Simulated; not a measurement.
# Energy of AlRu along a strain of the cell

System: AlRu (P4/mmm, 2 atoms in the cell).
Method: DFT PBE, scalar-relativistic, plane waves, PAW, no spin polarisation.

The 5 runs differ only in the geometry, by a strain of the cell at fixed fractional positions. Against run 3, the strain is εxx = η and εyy = η. The structure derives from an entry of the Crystallography Open Database.

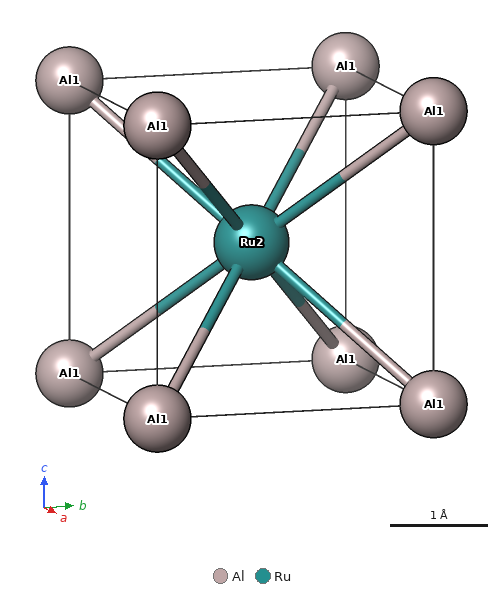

Figure 1. The structure of run 3 (ball-and-stick view of the cell of the calculation, seen slightly off an axis; atoms are numbered from 1 in the order of the input).

### Input of run 3
```yaml
crystal:
  lattice:
    - [2.9916, 0.0, 0.0]
    - [0.0, 2.9916, 0.0]
    - [0.0, 0.0, 3.06639]
  atoms:
    - { symbol: Al, position: [0.0, 0.0, 0.0] }
    - { symbol: Ru, position: [0.5, 0.5, 0.5] }
basis:
  ecutwfc: 420
kpoints:
  mp_grid: { grid: [16, 16, 16] }
hamiltonian:
  xc: pbe
scf:
  occupations: { method: gaussian, width: 0.15 }
output:
  forces: true
  stress: true
  eigenvalues: true
```

Command:
```bash
dft run input.yaml --threads 1 --pin off --max-ram 2560MiB --backend cpu --events-out ev --progress --plain --runs-dir out
```

Run 2 differs from it as follows:
```diff
-    - [2.9916, 0.0, 0.0]
-    - [0.0, 2.9916, 0.0]
+    - [2.91681, 0.0, 0.0]
+    - [0.0, 2.91681, 0.0]
```

### Results, with one run withheld

| run | strain parameter η (%) | free energy per atom, from the lowest run given (meV) | pressure (GPa) |
| --- | --- | --- | --- |
| 1 | −5.0000 | 102.14 | 23.13 |
| 2 | −2.5000 | ? | ? |
| 3 | 0.0000 | 0.00 | −2.34 |
| 4 | 2.5000 | 26.95 | −10.91 |
| 5 | 5.0000 | 92.95 | −17.42 |

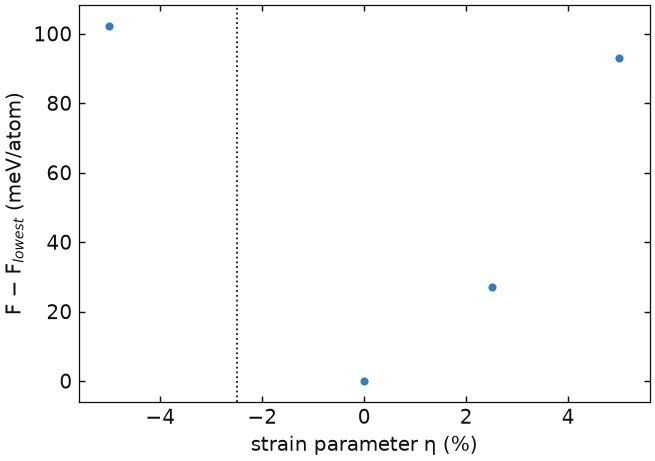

Figure 2. Free energy per atom of the runs given; the dotted line marks run 2.

Estimate the energy of run 2 from the others.

A quadratic polynomial in the coordinate, fitted to the 4 runs given, misses them by at most 2.83 meV per atom. With x = η − 0.6250, it reads F = 3.1318 + 4.0113 x + 3.8311 x² (meV per atom). At run 2 it gives 28.01 meV per atom, and the run itself gives 21.37. The fit has its minimum at η = 0.1015 %. So low a polynomial doesn't follow these energies more closely.

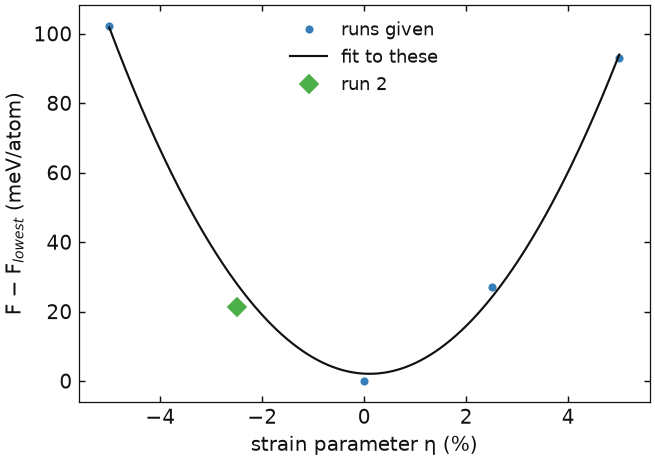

Figure 3. The fit and the withheld run.

### Output, shortened to warnings, some set-up lines, iterations and results (run 2)
```
Basis set: ecut = 420 eV, 503 PW (Γ), exchange–correlation on 40×40×48 points (8 copies of the dense FFT grid, shifted against one another)
Symmetry: 16 space group operations
k-points: 405 of 4096
Initial density: superposition of atomic densities (neutral atoms: chi_scale 0, normalization atom), corrected by the library's trained network
[...]
SCF iter   1: F=—  HF=-6417.426134 eV  |F-HF|=—  |Δ(HF+E_count)|=         —  Δρ=3.78e-3  dr2=3.64e-3  ethr=1.77e-3  ⟨swp⟩=5.0  Hψ=27845  notcnv=0
SCF iter   2: F=—  HF=-6417.425463 eV  |F-HF|=—  |Δ(HF+E_count)|=   6.71e-4  Δρ=2.15e-3  dr2=1.50e-3  ethr=1.91e-5  ⟨swp⟩=2.2  Hψ=9809  notcnv=0
SCF iter   3: F=—  HF=-6417.425114 eV  |F-HF|=—  |Δ(HF+E_count)|=   3.49e-4  Δρ=2.49e-4  dr2=1.36e-5  ethr=7.92e-6  ⟨swp⟩=2.2  Hψ=7377  notcnv=0
SCF iter   4: F=—  HF=-6417.425138 eV  |F-HF|=—  |Δ(HF+E_count)|=   2.42e-5  Δρ=8.56e-5  dr2=7.67e-7  ethr=7.18e-8  ⟨swp⟩=2.4  Hψ=8696  notcnv=0
SCF iter   5: F=-6417.425138 eV  HF=-6417.425138 eV  |F-HF|=6.52e-8  |Δ(HF+E_count)|=   2.30e-7  Δρ=2.09e-5  dr2=9.58e-8  ethr=4.04e-9  ⟨swp⟩=2.3  Hψ=9384  notcnv=0
SCF iter   6: F=-6417.425138 eV  HF=-6417.425138 eV  |F-HF|=7.73e-10  |Δ(HF+E_count)|=   1.67e-8  Δρ=2.56e-6  dr2=7.59e-10  ethr=5.04e-10  ⟨swp⟩=3.2  Hψ=21435  notcnv=0
SCF 1 converged in 6 iterations: F = -6417.425138 eV  dr2 = 7.59e-10
SCF converged after 6 iterations
Free energy (F): -6417.425138 eV
Harris-Foulkes:  -6417.425138 eV  (|F-HF|=7.73e-10)
Internal energy: -6417.407146 eV  (E = F + TS)
E sigma→0 (E₀):  -6417.416142 eV
Entropy (-TS):   -0.017992 eV (-8.996 meV/atom)
Fermi energy:    16.658499 eV
--- Per-component energies (eV) ---
  E_band       = -110.921706
  E_kinetic    = 544.815185
  E_local      = -1775.470067  (includes V_loc(G=0)·N_el)
  E_nonlocal   = 354.873327
  E_hartree    = 631.721892
  E_xc         = -232.833626
  E_vxc        = -271.532853  (∫ρ·V_xc dr)
  E_paw        = -3929.383002  (= ΣΔE_a)
  E_vpaw       = -227.051489  (= ΣTr[D̂ρ^β])
  E_aug_tail   = -0.000180  (compensation charges beyond the density's cutoff)
  E_ewald      = -2011.130674
  E_smearing   = -0.017992  (= −TS)
  E_closure    = -0.000000  (closes the sum)
  Σ components = -6417.425138   (vs F -6417.425138, Δ=0.00e0)
--- Forces (eV/Å), atoms counted from 1 ---
  atom   1  Al    -0.00000000     0.00000000     0.00000000
  atom   2  Ru     0.00000000    -0.00000000    -0.00000000
  max |Σ_I F_I| component: 3.65e-29 eV/Å
--- Stress (GPa, compression-positive) ---
       11.749255      -0.000000      -0.000000
       -0.000000      11.749255      -0.000000
       -0.000000      -0.000000       2.890691
  P = ⅓ Tr σ = 8.7964 GPa (87.964 kbar)
```

Time and hardware: 5 timed runs behind this (PBE single point; inputs of 2 atoms) took 2.9 to 11 s of wall time each (median 7.7 s), on one thread of Intel Xeon at 2.7 GHz. The hosts were shared, and the program was a development build.
